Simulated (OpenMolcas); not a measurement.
## Single-point calculation, with input and output: BCl₃

- system: BCl₃, SMILES ClB(Cl)Cl
- method: MN15-L/ANO-L-VDZ, RKS (OpenMolcas 26.06)

The geometry comes from this level: PBE0-D4/def2-TZVP.

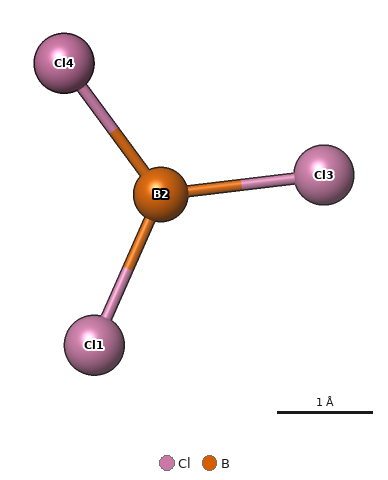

Fig. 1: The structure (ball-and-stick view, seen on its broad side; atoms are numbered from 1 in the order of the input).

Summary

| quantity | value |
| --- | --- |
| outcome | converged |
| total energy | −1405.371254 hartree |
| basis functions | 48 |
| HOMO | −8.82 eV |
| LUMO | −2.52 eV |
| dipole moment | 0.00 debye |
| hardware | 1 thread of Arm Neoverse V1, 24 GiB of memory available, shared host |
| wall time | 4.2 s |
| peak memory | 0.38 GiB |

Remarks

These settings are looser than, or depart from, a standard set-up, so the numbers are not reference values for this system.

Input
```
* BCl3 Kohn-Sham DFT

&GATEWAY
  Coord
  4
  bohr
  Cl    -0.48739816     0.97593016     3.09601390
  B      0.00000000     0.00000000    -0.00001890
  Cl     1.78014091    -2.68919366    -0.61227126
  Cl    -1.29276164     1.71324460    -2.48370484
  Basis
  ANO-L-VDZ
  Group
  NoSym

&SEWARD

&SCF
  KSDFT
  2
  1.0 MGGA_X_MN15_L
  1.0 MGGA_C_MN15_L
  Thresholds
  1e-05 0.01 0.01 0.1
  PrOrbitals
  0
```

Command:
```bash
export MOLCAS_MEM=1860
pymolcas job.inp > job.log
```

What the program printed
```
--- Start Module: gateway ---

                                              &GATEWAY

                       available to each process: 1.9 GB of memory, 1 thread

++    Symmetry information:
      ---------------------

                    Character Table for C1

                             E
                    a        1  x, y, xy, Rz, z, xz, Ry, yz, Rx, I
--

++    Basis set information:
      ----------------------

      Basis set label: CL.ANO-L...4S3P.

      Electronic valence basis set:
      ------------------
      Associated Effective Charge  17.000000 au
      Associated Actual Charge     17.000000 au
      Nuclear Model: Point charge

      Shell  nPrim  nBasis  Cartesian Spherical Contaminant
         s      17       4        X
         p      12       3        X

      Basis set label: B.ANO-L...3S2P.

      Electronic valence basis set:
      ------------------
      Associated Effective Charge   5.000000 au
      Associated Actual Charge      5.000000 au
      Nuclear Model: Point charge

      Shell  nPrim  nBasis  Cartesian Spherical Contaminant
         s      14       3        X
         p       9       2        X

      Basis set label: CL.ANO-L...4S3P.

      Electronic valence basis set:
      ------------------
      Associated Effective Charge  17.000000 au
      Associated Actual Charge     17.000000 au
      Nuclear Model: Point charge

      Shell  nPrim  nBasis  Cartesian Spherical Contaminant
         s      17       4        X
         p      12       3        X
--

++    Molecular structure info:
      -------------------------

                    ************************************************
                    **** Cartesian Coordinates / bohr, angstrom ****
                    ************************************************

     Center  Label                x              y              z                     x              y              z
        1      CL1             -0.487398       0.975930       3.096014             -0.257920       0.516440       1.638340
        2      B2               0.000000       0.000000      -0.000019              0.000000       0.000000      -0.000010
        3      CL3              1.780141      -2.689194      -0.612271              0.942010      -1.423060      -0.324000
        4      CL4             -1.292762       1.713245      -2.483705             -0.684100       0.906610      -1.314320

                    ***************************************
                    *    InterNuclear Distances / bohr    *
                    ***************************************

               1 CL1           2 B2            3 CL3           4 CL4
    1 CL1      0.000000
    2 B2       3.282593        0.000000
    3 CL3      5.685617        3.282608        0.000000
    4 CL4      5.685552        3.282550        5.685636        0.000000

                    *******************************************
                    *    InterNuclear Distances / angstrom    *
                    *******************************************

               1 CL1           2 B2            3 CL3           4 CL4
    1 CL1      0.000000
    2 B2       1.737073        0.000000
    3 CL3      3.008699        1.737081        0.000000
    4 CL4      3.008665        1.737051        3.008709        0.000000
--

            Nuclear Potential Energy            230.17316184 au

--- Stop Module: gateway /rc=_RC_ALL_IS_WELL_ ---

--- Start Module: seward ---

                                              &SEWARD

                       available to each process: 1.9 GB of memory, 1 thread

               SEWARD will generate:
                  Multipole Moment integrals up to order  2
                  Kinetic Energy integrals
                  Nuclear Attraction integrals (point charge)
                  One-Electron Hamiltonian integrals
                  Velocity integrals
                  Orbital angular momentum around ( -0.0000  -0.0000   0.0000 )
                  Velocity quadrupole around ( -0.0000  -0.0000   0.0000 )
                  Two-Electron Repulsion integrals

                   Integrals are discarded if absolute value <: 1.00E-14
                   Integral cutoff threshold is set to       <: 1.00E-16

            Nuclear Potential Energy            230.17316184 au

      Basis set specifications :
      Symmetry species         a
      Basis functions           48

--- Stop Module: seward /rc=_RC_ALL_IS_WELL_ ---
--- Module seward spent 1 second ---

--- Start Module: scf ---

                                                &SCF

                       available to each process: 1.9 GB of memory, 1 thread

 ###############################################################################
 ###     Minimized-density-differences option turned off!                    ###
 ###############################################################################
++    Input section:
      --------------

      Header of the integral files:

      Cartesian coordinates in angstrom:
      -----------------------------------------------------
      No.  Label        X            Y            Z
      -----------------------------------------------------
       1   CL1       -0.25792000   0.51644000   1.63834000
       2   B2         0.00000000   0.00000000  -0.00001000
       3   CL3        0.94201000  -1.42306000  -0.32400000
       4   CL4       -0.68410000   0.90661000  -1.31432000
      -----------------------------------------------------
      Nuclear repulsion energy =  230.17316184
--

++    Orbital specifications:
      -----------------------

      Symmetry species               1
                                     a
      Frozen orbitals                0
      Occupied orbitals             28
      Secondary orbitals            20
      Deleted orbitals               0
      Total number of orbitals      48
      Number of basis functions     48
--

      Molecular charge                           0.000

      Numerical integration parameters
      --------------------------------
      Radial quadrature type:                         MHL
      Size of radial grid:                            75
      Lebedev angular grid:                           29
      Angular grid pruned with the crowding factor:  3.00E+00
                                 and fading factor:  6.00E+00
      Screening threshold for integral computation:   1.00E-11
      Radial quadrature accuracy:                     1.00E-25
      Maximum batch size:                             128
      AO values are stored on disk
      The same grid will be used for all iterations.

      DFT functional specifications
      -----------------------------
      Using Libxc version: 6.2.2
      Please cite the following reference:
      S. Lehtola, C. Steigemann, M. J.T. Oliveira, and M. A.L. Marques.,  SoftwareX 7, 1–5 (2018) doi:10.1016/j.softx.2017.11.002

      * Minnesota MN15-L exchange functional
      * Minnesota MN15-L correlation functional

++    Optimization specifications:
      ----------------------------

      SCF Algorithm: Conventional
      D(i)-D(i-1) density differences are used
      Number of density matrices in core                 5
      Maximum number of NDDO SCF iterations            400
      Maximum number of HF SCF iterations              400
      Threshold for SCF energy change             1.00E-05
      Threshold for density matrix                1.00E-02
      Threshold for Fock matrix                   1.00E-02
      Threshold for linear dependence             1.00E-09
      Threshold at which DIIS is turned on        1.50E-01
      Maximum depth in the DIIS procedure                5
      Maximum depth in the BFGS Hessian update          30
      Threshold at which QNR/C2DIIS is turned on  7.50E-02
      Threshold for Norm(delta) (QNR/C2DIIS)      1.00E-01
      All orbitals punched on: SCFORB
--

      Input vectors read from INPORB
      Orbital file label: *Guess orbitals

++ Convergence information
                                   [...]      iterations: Energy and convergence statistics

Iter     Tot. [...]      One-elec.       Two-elec.     Energy      Max Dij or  Max Fij      DNorm      TNorm      AccCon     Time
         Energy          Energy          Energy        Change      Delta Norm                                                in Sec.

 The total and one-electron energies are shifted by a value of      1000. a.u.

   1  -405.069337997 -1480.768919484   845.526419649   0.00E+00    6.56E-01*   1.11E-01*    1.06E+01   1.92E+02   None         0.
   2  -405.018807306 -1484.376667048   849.184697904   5.05E-02*   2.73E-01*   1.09E-01*    4.73E+00   1.92E+02   EDIIS        0.
   3  -405.360450028 -1484.893930607   849.360318741  -3.42E-01*   2.18E-01*   3.42E-02*    1.13E+00   1.92E+02   EDIIS        0.
   4  -405.351638918 -1482.574869507   847.050068752   8.81E-03*   1.77E-02*   2.00E-02*    8.49E-01   1.92E+02   EDIIS        0.
   5  -405.371003396 -1483.417842293   847.873677059  -1.94E-02*   3.27E-03    2.06E-03     1.02E-01   1.92E+02   c2DIIS       0.
   6  -405.371249054 -1483.769454223   848.225043331  -2.46E-04*   4.47E-03    8.39E-04     3.45E-02   1.92E+02   QNRc2DIIS    0.
   7  -405.371253728 -1483.637596430   848.093180864  -4.67E-06    2.20E-03    9.20E-04     2.65E-02   1.92E+02   QNRc2DIIS    0.

       Convergence after   7 Iterations
--

 *****************************************************************************************************************************
 *                                             SCF/KS-DFT Program, Final results                                             *
 *                                                       Final Results                                                       *
 *****************************************************************************************************************************

::    Total KS-DFT energy                           -1405.3712537280
      One-electron energy                           -2483.6375964296
      Two-electron energy                             848.0931808640
      Nuclear repulsion energy                        230.1731618376
      Kinetic energy (interpolated)                  1402.2589678897
      Virial theorem                                    1.0022194801
      Total spin, S(S+1)                                0.0000000000
      Total spin, S                                     0.0000000000
      Max non-diagonal density matrix element           0.0028926714
      Max non-diagonal Fock matrix element              0.0004381743

      No orbitals printed

++    Molecular charges:
      ------------------

      Mulliken charges per centre
      ---------------------------

                CL1     B2      CL3     CL4
      Total   17.0069  4.9792 17.0070 17.0069

      N-E     -0.0069  0.0208 -0.0070 -0.0069

      Total electronic charge=   56.000000

      Total            charge=   -0.000000
--

++    Static properties:
      ------------------

      LoProp Charges per center

                   CL1      B2       CL3      CL4
      Nuclear     17.0000   5.0000  17.0000  17.0000
      Electronic -17.0281  -4.9158 -17.0281 -17.0281

      Total       -0.0281   0.0842  -0.0281  -0.0281
--

++    Natural Bond Order analysis
      ---------------------------
      Based on LoProp computed density
      -------------------------------------------------------------------------------------
      Atom A       Atom B       Bond Order
      -------------------------------------------------------------------------------------
      NBO located      0.916 non-bonded electrons on atom CL1
      NBO located      1.009 non-bonded electrons on atom CL1
      NBO located      1.002 non-bonded electrons on atom CL1
      NBO located      0.999 non-bonded electrons on atom CL1
      NBO located      1.000 non-bonded electrons on atom CL1
      NBO located      1.000 non-bonded electrons on atom CL1
      NBO located      1.000 non-bonded electrons on atom CL1
      NBO located      0.995 non-bonded electrons on atom B2
      NBO located      0.982 non-bonded electrons on atom CL3
      NBO located      0.998 non-bonded electrons on atom CL3
      NBO located      1.000 non-bonded electrons on atom CL3
      NBO located      1.000 non-bonded electrons on atom CL3
      NBO located      1.000 non-bonded electrons on atom CL3
      NBO located      1.000 non-bonded electrons on atom CL3
      NBO located      0.990 non-bonded electrons on atom CL4
      NBO located      1.004 non-bonded electrons on atom CL4
      NBO located      1.004 non-bonded electrons on atom CL4
      NBO located      1.000 non-bonded electrons on atom CL4
      NBO located      1.000 non-bonded electrons on atom CL4
      NBO located      1.000 non-bonded electrons on atom CL4
      NBO located      1.000 non-bonded electrons on atom CL4
      The remaining    7.574 electrons are to be considered as diffuse
--

++    Molecular properties:
      ---------------------

      Charge (e):
                      =   -0.0000
      Dipole Moment (debye):
      Origin of the operator (angstrom)=   -0.0000   -0.0000    0.0000
                   X=  2.6603E-05               Y= -3.5431E-05               Z= -1.7054E-04           Total=  1.7621E-04
      Quadrupole Moment (debye*angstrom):
      Origin of the operator (angstrom)=   -0.0000   -0.0000    0.0000
                  XX= -4.4860E+01              XY=  1.8519E+00              XZ= -1.5150E-01              YY= -4.6356E+01
                  YZ= -1.0232E-01              ZZ= -4.7597E+01
      In traceless form (debye*angstrom)
                  XX=  2.1167E+00              XY=  2.7778E+00              XZ= -2.2726E-01              YY= -1.2770E-01
                  YZ= -1.5348E-01              ZZ= -1.9890E+00
--

--- Stop Module: scf /rc=_RC_ALL_IS_WELL_ ---
--- Module scf spent 2 seconds ---

.##################.
.# Happy landing! #.
.##################.

    Timing: Wall=3.93 User=3.30 System=0.63
```

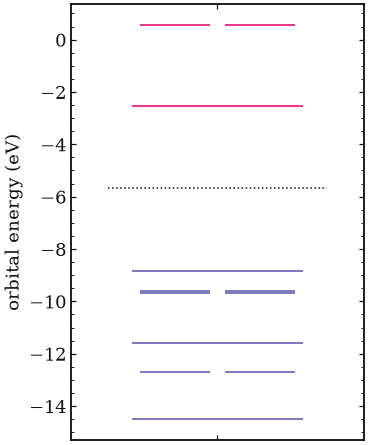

Fig. 2: Orbital energies near the frontier; the dotted line parts filled from empty levels, and levels within 0.02 eV of each other stand side by side. Highest filled −8.82 eV, lowest empty −2.52 eV, 6.30 eV apart.
